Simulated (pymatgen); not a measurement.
# X-ray and neutron powder patterns of BaCuSF

BaCuSF in the tetragonal space group P4/nmm, with a = 4.130 Å and c = 9.106 Å (computed by DFT). The two patterns below are simulations from the same structure, for X-rays of 0.1173 Å and neutrons of 1.622 Å (without magnetic scattering). The axis d doesn’t depend on the wavelength, so lines of the same planes stand at the same place.

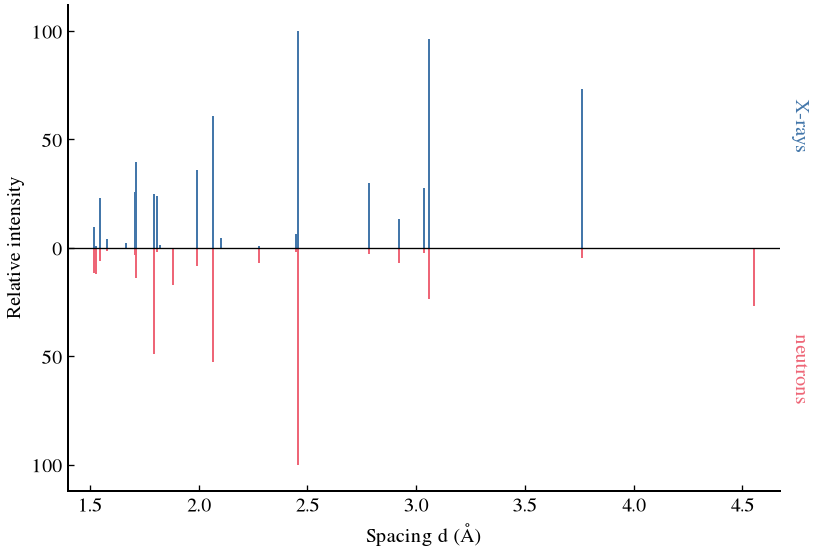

(112), at d = 2.458 Å, is the strongest line with both in the range shown. (102) goes from 96 % with X-rays to 24 % with neutrons. X-rays scatter from electrons, so Ba with 56 of them outweighs F with 9, and the atoms' scattering falls off towards small d. Neutrons scatter from nuclei, without such a fall-off, and with scattering lengths that have nothing to do with the number of electrons: 5.1 fm for Ba, 7.7 fm for Cu, 2.8 fm for S and 5.7 fm for F. The X-ray pattern was computed with the atoms at rest, the neutron pattern with B factors of 1.2 to 1.5 Å². Both patterns are scaled to their strongest line in the range shown; lines under about 0.5 % are missing. The structure is taken as given: this run doesn't tell whether it is the form that the compound takes at room conditions.

What the underlying runs cost (pymatgen, BaCuSF), all on 1 thread of Arm Neoverse V2, shared host:

| run | wall time |
| --- | --- |
| X-ray powder pattern | 1.3 s |
| neutron powder pattern | 1.3 s |
